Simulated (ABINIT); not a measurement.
# Quasiparticle gap of MgO (P6_3mc) in ABINIT, part 2 of 3

How does a plane-wave GW calculation on MgO (P6_3mc) run from the first input to the gap?

ABINIT 10.8.3; LDA and many-body steps on it, plane waves. Known limits of the many-body steps: not at the basis limit; coarse k mesh.

So far. Step 2 (Ground state): The gap is direct, at Γ.

## Step 3: Bands along the symmetry lines

Level of this step: DFT, LDA, plane waves, norm-conserving pseudopotentials (ABINIT).

Levels along a band path, at the cheap level, show where the edges lie and whether the meshes to come will hold them.

Contents of run.abi:

```
acell 3*1.0 Angstrom
rprim 
  3.307786986490 0.000000000027 0.000000000000
  -1.653893493269 2.864627560595 0.000000000000
  0.000000000000 0.000000000000 4.982881670000
ntypat 2
znucl 12 8
natom 4
typat 1 1 2 2
xred 
  0.333333333333 0.666666666667 0.002159740000
  0.666666666667 0.333333333333 0.502159740000
  0.333333333333 0.666666666667 0.402440260000
  0.666666666667 0.333333333333 0.902440260000
pp_dirpath "pseudos"
pseudos "Mg.upf, O.upf"
ecut 38
iscf -2
irdden 1
kptopt 0
nkpt 75
kpt 
  0.00000000 0.00000000 0.00000000
  0.06250000 0.00000000 0.00000000
  0.12500000 0.00000000 0.00000000
  0.18750000 0.00000000 0.00000000
  0.25000000 0.00000000 0.00000000
  0.31250000 0.00000000 0.00000000
  0.37500000 0.00000000 0.00000000
  0.43750000 0.00000000 0.00000000
  0.50000000 0.00000000 0.00000000
  0.47916667 0.04166667 0.00000000
  0.45833333 0.08333333 0.00000000
  0.43750000 0.12500000 0.00000000
  0.41666666 0.16666666 0.00000000
  0.39583333 0.20833333 0.00000000
  0.37500000 0.25000000 0.00000000
  0.35416666 0.29166666 0.00000000
  0.33333333 0.33333333 0.00000000
  0.29166666 0.29166666 0.00000000
  0.25000000 0.25000000 0.00000000
  0.20833333 0.20833333 0.00000000
  0.16666666 0.16666666 0.00000000
  0.12500000 0.12500000 0.00000000
  0.08333333 0.08333333 0.00000000
  0.04166667 0.04166667 0.00000000
  0.00000000 0.00000000 0.00000000
  0.00000000 0.00000000 0.06250000
  0.00000000 0.00000000 0.12500000
  0.00000000 0.00000000 0.18750000
  0.00000000 0.00000000 0.25000000
  0.00000000 0.00000000 0.31250000
  0.00000000 0.00000000 0.37500000
  0.00000000 0.00000000 0.43750000
  0.00000000 0.00000000 0.50000000
  0.06250000 0.00000000 0.50000000
  0.12500000 0.00000000 0.50000000
  0.18750000 0.00000000 0.50000000
  0.25000000 0.00000000 0.50000000
  0.31250000 0.00000000 0.50000000
  0.37500000 0.00000000 0.50000000
  0.43750000 0.00000000 0.50000000
  0.50000000 0.00000000 0.50000000
  0.47916667 0.04166667 0.50000000
  0.45833333 0.08333333 0.50000000
  0.43750000 0.12500000 0.50000000
  0.41666666 0.16666666 0.50000000
  0.39583333 0.20833333 0.50000000
  0.37500000 0.25000000 0.50000000
  0.35416666 0.29166666 0.50000000
  0.33333333 0.33333333 0.50000000
  0.29166666 0.29166666 0.50000000
  0.25000000 0.25000000 0.50000000
  0.20833333 0.20833333 0.50000000
  0.16666666 0.16666666 0.50000000
  0.12500000 0.12500000 0.50000000
  0.08333333 0.08333333 0.50000000
  0.04166667 0.04166667 0.50000000
  0.00000000 0.00000000 0.50000000
  0.50000000 0.00000000 0.50000000
  0.50000000 0.00000000 0.43750000
  0.50000000 0.00000000 0.37500000
  0.50000000 0.00000000 0.31250000
  0.50000000 0.00000000 0.25000000
  0.50000000 0.00000000 0.18750000
  0.50000000 0.00000000 0.12500000
  0.50000000 0.00000000 0.06250000
  0.50000000 -0.00000000 0.00000000
  0.33333333 0.33333333 0.50000000
  0.33333333 0.33333333 0.43750000
  0.33333333 0.33333333 0.37500000
  0.33333333 0.33333333 0.31250000
  0.33333333 0.33333333 0.25000000
  0.33333333 0.33333333 0.18750000
  0.33333333 0.33333333 0.12500000
  0.33333333 0.33333333 0.06250000
  0.33333333 0.33333333 0.00000000
istwfk *1
nband 27
nbdbuf 6
tolwfr 1e-07
nstep 50
prtwf 0
prtvol 0
indata_prefix "in"
outdata_prefix "out"
tmpdata_prefix "tmp"
```

Launch:

```sh
$ OMP_NUM_THREADS=1 mpirun -n 4 abinit run.abi > log
```

Numbers of over 12 decimals in the logs are rounded to 6 here.

Log:

```text
.Version 10.8.3 of ABINIT. v10.8.2 released Aug 2026.

 Symmetries : space group P6_3 m c (#186); Bravais hP (primitive hexag.)
[... echo of the input left out ...]
== DATASET  1 ==================================================================
-   mpi_nproc: 4, omp_nthreads: 1 (-1 if OMP is not activated)

--- !DatasetInfo
iteration_state: {dtset: 1, }
dimensions: {natom: 4, nkpt: 75, mband: 27, nsppol: 1, nspinor: 1, nspden: 1, mpw: 3594, }
cutoff_energies: {ecut:  38.0, pawecutdg:  -1.0, }
electrons: {nelect:   3.20000000E+01, charge:   0.00000000E+00, occopt:   1.00000000E+00, tsmear:   1.00000000E-02, }

 Real(R)+Recip(G) space primitive vectors, cartesian coordinates (Bohr,Bohr^-1):
 R(1)=  6.2508115  0.0000000  0.0000000  G(1)=  0.1599792  0.0923641  0.0000000
 R(2)= -3.1254057  5.4133615  0.0000000  G(2)=  0.0000000  0.1847281  0.0000000
 R(3)=  0.0000000  0.0000000  9.4162817  G(3)=  0.0000000  0.0000000  0.1061990
 Unit cell volume ucvol=  3.1862722E+02 bohr^3
 Angles (23,13,12)=  9.00000000E+01  9.00000000E+01  1.20000000E+02 degrees

 getcut: wavevector=  0.0000  0.0000  0.0000  ngfft=  36  36  54
         ecut(hartree)=     38.000   => boxcut(ratio)=   2.06660

--- Pseudopotential description ------------------------------------------------
- Mg Generated using ONCVPSP code by D. R. Hamann
- 12.00000  10.00000  180309                  znucl, zion, pspdat
12 -1012 1 -1 1510                            pspcod,pspxc,lmax,lloc,mmax
     nproj     2     2     0
  pspatm : epsatm=    9.23542517
         --- l  ekb(1:nproj) -->
             0    2.239033   -0.828749
             1   -6.545315   -2.523783
 pspatm: atomic psp has been read  and splines computed

- O Generated using ONCVPSP code by D. R. Hamann
-  8.00000   6.00000  201201                  znucl, zion, pspdat
12 -1012 2 -1 926                             pspcod,pspxc,lmax,lloc,mmax
     nproj     2     2     1
  pspatm : epsatm=    6.27558587
         --- l  ekb(1:nproj) -->
             0    6.026028    0.816167
[...]
2   -1.033686
 pspatm: atomic psp has been read  and splines computed

--------------------------------------------------------------------------------

================================================================================
 prteigrs : about to open file out_EIG
 Non-SCF case, kpt    1 (  0.00000  0.00000  0.00000), residuals and eigenvalues=
  9.10E-08  7.87E-08  8.83E-09  3.23E-08  8.89E-09  5.60E-08  1.13E-08  3.69E-08
  7.84E-08  2.51E-08  1.11E-08  2.60E-08  4.35E-08  1.10E-08  4.75E-08  3.28E-08
  3.87E-08  3.53E-08  8.27E-08  1.74E-08  2.85E-08  5.73E-08  4.07E-08  6.02E-07
[...]
-2.5396E+00 -2.5394E+00 -1.3452E+00 -1.3434E+00 -1.3431E+00 -1.3431E+00
 -1.3427E+00 -1.3427E+00 -5.1235E-01 -4.8025E-01 -4.9235E-02  4.3958E-02
  4.3958E-02  5.6670E-02  5.6670E-02  7.3064E-02  1.9725E-01  3.7936E-01
[...]
Non-SCF case, kpt    3 (  0.12500  0.00000  0.00000), residuals and eigenvalues=
[...]
Non-SCF case, kpt   74 (  0.33333  0.33333  0.06250), residuals and eigenvalues=
[...]
Non-SCF case, kpt   75 (  0.33333  0.33333  0.00000), residuals and eigenvalues=
[...]
-4.8321E-05  2.4929E-02  2.7632E-02  2.7633E-02  3.7140E-01  3.7434E-01
  4.3915E-01  4.3915E-01  5.4861E-01  5.4861E-01  5.4944E-01  6.8507E-01
[...]
--- !ResultsGS
iteration_state: {dtset: 1, }
comment   : Summary of ground state results
lattice_vectors:
- [  6.2508115,   0.0000000,   0.0000000, ]
- [ -3.1254057,   5.4133615,   0.0000000, ]
- [  0.0000000,   0.0000000,   9.4162817, ]
lattice_lengths: [   6.25081,    6.25081,    9.41628, ]
lattice_angles: [ 90.000,  90.000, 120.000, ] # degrees, (23, 13, 12)
lattice_volume:   3.1862722E+02
convergence: {deltae:  0.000E+00, res2:  0.000E+00, residm:  9.971E-08, diffor:  0.000E+00, }
etotal    :  -1.51813250E+02
entropy   :   0.00000000E+00
fermie    :   7.30644150E-02
cartesian_stress_tensor: null
pressure_GPa: null
xred      :
- [  3.3333E-01,   6.6667E-01,   2.1597E-03, Mg]
- [  6.6667E-01,   3.3333E-01,   5.0216E-01, Mg]
- [  3.3333E-01,   6.6667E-01,   4.0244E-01,  O]
- [  6.6667E-01,   3.3333E-01,   9.0244E-01,  O]
cartesian_forces: null
force_length_stats: {min: null, max: null, mean: null, }

 Integrated electronic density in atomic spheres:
 ------------------------------------------------
 Atom  Sphere_radius  Integrated_density
[...]
================================================================================

 ----iterations are completed or convergence reached----

 Mean square residual over all n,k,spin=   39.725E-09; max=  99.706E-09
 reduced coordinates (array xred) for    4 atoms
[...]
cartesian coordinates (angstrom) at end:
    1     -1.6e-11     1.909752     0.010762
    2      1.653893     0.954876     2.502203
    3     -1.6e-11     1.909752     2.005312
    4      1.653893     0.954876     4.496753
 length scales=  1.889726125908  1.889726125908  1.889726125908 bohr
              =  1.000000000000  1.000000000000  1.000000000000 angstroms
 prteigrs : about to open file out_EIG
 Eigenvalues (hartree) for nkpt=  75  k points:
 kpt#   1, nband= 27, wtk=  1.00000, kpt=  0.0000  0.0000  0.0000 (reduced coord)
[...]
kpt#   2, nband= 27, wtk=  1.00000, kpt=  0.0625  0.0000  0.0000 (reduced coord)
[...]
kpt#   3, nband= 27, wtk=  1.00000, kpt=  0.1250  0.0000  0.0000 (reduced coord)
[...]
kpt#  74, nband= 27, wtk=  1.00000, kpt=  0.3333  0.3333  0.0625 (reduced coord)
[...]
0.68710    0.84129    0.90503
 kpt#  75, nband= 27, wtk=  1.00000, kpt=  0.3333  0.3333  0.0000 (reduced coord)
[...]
-0.47967   -0.47967   -0.03036   -0.00005   -0.00005    0.02493    0.02763    0.02763
   0.37140    0.37434    0.43915    0.43915    0.54861    0.54861    0.54944    0.68507
   0.68507    0.84708    0.90856

== END DATASET(S) ==============================================================
================================================================================

 -outvars: echo values of variables after computation  --------
            nband          27
             nkpt          75
          spgroup         186
 [... the other variables as echoed above ...]

 Calculation completed.
```

The job ended after 22 s (4 MPI ranks of Arm Neoverse V1, shared host; peak memory 0.36 GiB).

Numbers from this step:

```
gap                        : 3.379 eV
k of the valence top       : 0, 0, 0
k of the conduction bottom : 0, 0, 0
least direct gap           : 3.379 eV
```

The gap is 3.379 eV, as in the run before at this level.

Electronic bands along the path, in eV, zero at the top of the highest filled band:

```
    point  band 13  band 14  band 15  band 16  band 17  band 18  band 19  band 20
        Γ    -0.79    -0.45    -0.45     0.00     3.38     8.33    10.16    13.87
        M    -1.79    -1.33    -0.85    -0.52     7.60     7.93     9.06    10.56
        K    -1.99    -1.31    -1.24    -1.24     8.12     8.20     9.96     9.96
        Γ    -0.79    -0.45    -0.45     0.00     3.38     8.33    10.16    13.87
        A    -0.62    -0.62    -0.62    -0.62     5.87     5.87    12.99    12.99
        L    -0.95    -0.95    -0.73    -0.73     7.21     7.21    10.62    10.62
        H    -2.15    -2.15    -0.39    -0.39     8.31     8.31     9.75     9.75
        A    -0.62    -0.62    -0.62    -0.62     5.87     5.87    12.99    12.99
jump to L    -0.95    -0.95    -0.73    -0.73     7.21     7.21    10.62    10.62
        M    -1.79    -1.33    -0.85    -0.52     7.60     7.93     9.06    10.56
jump to H    -2.15    -2.15    -0.39    -0.39     8.31     8.31     9.75     9.75
        K    -1.99    -1.31    -1.24    -1.24     8.12     8.20     9.96     9.96
```

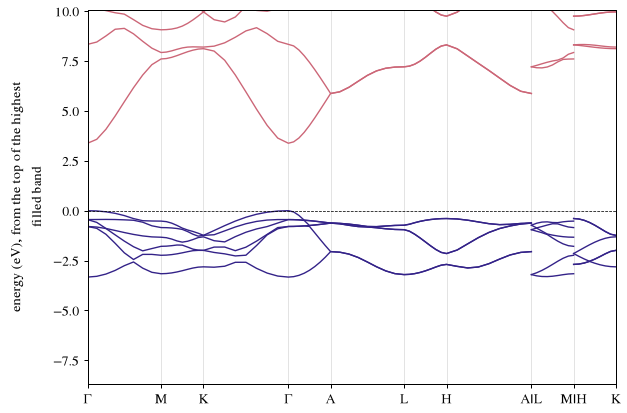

Electronic bands along the path; lines of filled and empty bands in two colours.

## Step 4: Empty states on the mesh, 3×3×4 mesh, 186 bands

The sums over transitions need many empty states on a uniform mesh; this step solves for them.

Contents of run.abi:

```
acell 3*1.0 Angstrom
rprim 
  3.307786986490 0.000000000027 0.000000000000
  -1.653893493269 2.864627560595 0.000000000000
  0.000000000000 0.000000000000 4.982881670000
ntypat 2
znucl 12 8
natom 4
typat 1 1 2 2
xred 
  0.333333333333 0.666666666667 0.002159740000
  0.666666666667 0.333333333333 0.502159740000
  0.333333333333 0.666666666667 0.402440260000
  0.666666666667 0.333333333333 0.902440260000
pp_dirpath "pseudos"
pseudos "Mg.upf, O.upf"
ecut 38
ngkpt 3 3 4
nshiftk 1
shiftk 0 0 0
kptopt 1
chksymbreak 0
irdden 1
istwfk *1
nband 186
prtvol 0
optdriver 6
gwr_task "HDIAGO"
paral_kgb 0
occopt 1
indata_prefix "in"
outdata_prefix "out"
tmpdata_prefix "tmp"
```

Log:

```text
[banner, memory and clock lines left out]
.Version 10.8.3 of ABINIT. v10.8.2 released Aug 2026.

 Symmetries : space group P6_3 m c (#186); Bravais hP (primitive hexag.)
[... echo of the input left out ...]
== DATASET  1 ==================================================================
-   mpi_nproc: 4, omp_nthreads: 1 (-1 if OMP is not activated)

--- !DatasetInfo
iteration_state: {dtset: 1, }
dimensions: {natom: 4, nkpt: 9, mband: 186, nsppol: 1, nspinor: 1, nspden: 1, mpw: 3588, }
cutoff_energies: {ecut:  38.0, pawecutdg:  -1.0, }
electrons: {nelect:   3.20000000E+01, charge:   0.00000000E+00, occopt:   1.00000000E+00, tsmear:   1.00000000E-02, }

.Using double precision arithmetic; gwpc =  8

- Reading GS density from: in_DEN

--- Pseudopotential description ------------------------------------------------
- Mg Generated using ONCVPSP code by D. R. Hamann
- 12.00000  10.00000  180309                  znucl, zion, pspdat
12 -1012 1 -1 1510                            pspcod,pspxc,lmax,lloc,mmax
     nproj     2     2     0
  pspatm : epsatm=    9.23542517
         --- l  ekb(1:nproj) -->
             0    2.239033   -0.828749
             1   -6.545315   -2.523783
 pspatm: atomic psp has been read  and splines computed

- O Generated using ONCVPSP code by D. R. Hamann
-  8.00000   6.00000  201201                  znucl, zion, pspdat
12 -1012 2 -1 926                             pspcod,pspxc,lmax,lloc,mmax
     nproj     2     2     1
  pspatm : epsatm=    6.27558587
         --- l  ekb(1:nproj) -->
             0    6.026028    0.816167
             1   -4.798959   -1.172522
             2   -1.033686
 pspatm: atomic psp has been read  and splines computed

   9.92704707E+02                                ecore*ucvol(ha*bohr**3)

 Total charge density [el/Bohr^3]
)     Maximum=    3.3707E+00  at reduced coord.    0.7222    0.3889    0.5185
)     Minimum=    3.4395E-03  at reduced coord.    0.0000    0.0000    0.1667
   Integrated=    3.2000E+01

 === KS gaps after direct diagonalization ===
 Direct band gap semiconductor
 Fundamental gap:     3.379 (eV)
   VBM:     1.988 (eV) at k: [ 0.0000E+00,  0.0000E+00,  0.0000E+00]
   CBM:     5.367 (eV) at k: [ 0.0000E+00,  0.0000E+00,  0.0000E+00]
 Direct gap:         3.379 (eV) at k: [ 0.0000E+00,  0.0000E+00,  0.0000E+00]

== END DATASET(S) ==============================================================

 -outvars: echo values of variables after computation  --------
           etotal      0.0000000000E+00
            nband         186
             nkpt           9
          spgroup         186
 [... the other variables as echoed above ...]

 Calculation completed.
```

It took 1.8 min on 4 MPI ranks; peak memory 3 GiB; 7 min of CPU time.

This step gave:

```yaml
gap: 3.379 eV
k_of_the_valence_top: 0, 0, 0
k_of_the_conduction_bottom: 0, 0, 0
least_direct_gap: 3.379 eV
k_points_computed: 9
lowest_point_of_the_top_converged_band_above_the_valence_top: 121.9419 eV
```

On this mesh the gap is 3.379 eV.

## Step 5: Screening, 3×3×4 mesh, 178 bands, screening to 179.6 eV

The RPA dielectric matrix is built and inverted for each q.

This step: RPA screening on LDA, plane waves, norm-conserving pseudopotentials.

run.abi, as its differences from that of step 4:

```diff
@@ -22,10 +22,11 @@
 chksymbreak 0
-irdden 1
 istwfk *1
-nband 186
-prtvol 0
-optdriver 6
-gwr_task "HDIAGO"
-paral_kgb 0
 occopt 1
+irdwfk 1
+optdriver 3
+nband 178
+ecuteps 6.6
+inclvkb 2
+awtr 1
+symchi 1
 indata_prefix "in"
```

Log:

```text
.Version 10.8.3 of ABINIT. v10.8.2 released Aug 2026.

 Symmetries : space group P6_3 m c (#186); Bravais hP (primitive hexag.)
[... echo of the input left out ...]
== DATASET  1 ==================================================================
-   mpi_nproc: 4, omp_nthreads: 1 (-1 if OMP is not activated)

--- !DatasetInfo
iteration_state: {dtset: 1, }
dimensions: {natom: 4, nkpt: 9, mband: 178, nsppol: 1, nspinor: 1, nspden: 1, mpw: 3588, }
cutoff_energies: {ecut:  38.0, pawecutdg:  -1.0, }
electrons: {nelect:   3.20000000E+01, charge:   0.00000000E+00, occopt:   1.00000000E+00, tsmear:   1.00000000E-02, }

 SCREENING: Calculation of the susceptibility and dielectric matrices

 Based on a program developped by R.W. Godby, V. Olevano, G. Onida, and L. Reining.
 Incorporated in ABINIT by V. Olevano, G.-M. Rignanese, and M. Torrent.
.Using double precision arithmetic ; gwpc =  8

[... cell and pseudopotentials left out ...]
--------------------------------------------------------------------------------

 ==== K-mesh for the wavefunctions ====
 Number of points in the irreducible wedge :     9
[... list of points left out ...]
 Together with 12 symmetry operations and time-reversal symmetry
 yields    36 points in the full Brillouin Zone.

 ==== Q-mesh for the screening function ====
 Number of points in the irreducible wedge :     9
[... list of points left out ...]
 Together with 12 symmetry operations and time-reversal symmetry
 yields    36 points in the full Brillouin Zone.

 setmesh: FFT mesh size selected  =    24x   24x   40
          total number of points  =        23040

 vcoul_init : cutoff-mode = AUXILIARY_FUNCTION
 q-points for optical limit:   1
     1)      0.000010    0.000020    0.000030

- screening: taking advantage of time-reversal symmetry
- Maximum band index for partially occupied states nbvw = 16
- Remaining bands to be divided among processors   nbcw = 162
- Number of bands treated by each node ~40

 Number of electrons calculated from density =   32.0000; Expected =   32.0000
 average of density, n =  0.100431
 r_s =    1.3346
 omega_plasma =   30.5696 [eV]

 calculating chi0 at frequencies [eV] :
  1    0.000000E+00    0.000000E+00
  2    0.000000E+00    3.056956E+01

--------------------------------------------------------------------------------
  q-point number  1        q = ( 0.000000, 0.000000, 0.000000) [r.l.u.]
--------------------------------------------------------------------------------
[... chi0 elements left out ...]
 For q-point:  0.000010 0.000020 0.000030
  dielectric constant =   3.0860
  dielectric constant without local fields =   3.3337

  Average fulfillment of the sum rule on Im[epsilon] for q-point    1 :     70.15  [%]
[... wings left out ...]
  q-point number  2        q = ( 0.333333, 0.000000, 0.000000) [r.l.u.]
--------------------------------------------------------------------------------
[... chi0 elements left out ...]
  Average fulfillment of the sum rule on Im[epsilon] for q-point    2 :     74.43  [%]

 [... 7 further q-points ...]
```

Wall time 63 s (4 MPI ranks); peak memory 1.1 GiB.

This step gave:

| Quantity | Value |
| --- | --- |
| ε∞ with local fields, on this mesh, along the program's q direction | 3.086 |
| the same without local fields | 3.334 |
| plasma frequency | 30.57 eV |
| plane waves in the screening matrix | 263 |

Local fields lower ε∞ by 7 %. On a Γ-centred mesh this coarse the value itself is usually too large, while a short band sum pulls it down.

[end of part 2 of 3]

[Paths, hosts, dates, memory and timing lines, banners, echoed tables and standing remarks are left out of the program output.]

[Logs are printed without paths, hosts, clocks, repeated set-up lines and the standing remarks that a program may print on its own settings, such as how far it seeks lower states.]

[Runs of the session that timed out or met a known fault of the program may be left out.]

[Hosts, paths, dates, database ids (printed as entryN), source tags and the programs' standing remarks are cut or masked in the printed files.]

[G0W0 gaps are taken among the corrected bands and points alone; a level outside them can change the order at an edge.]

[Where the unnamed code stands beside ABINIT at settings called matched, ABINIT's density can come from a denser mesh and the files from another edition; pairs whose starting gaps differed by over 0.03 eV were left out, so agreement reads better than it is.]
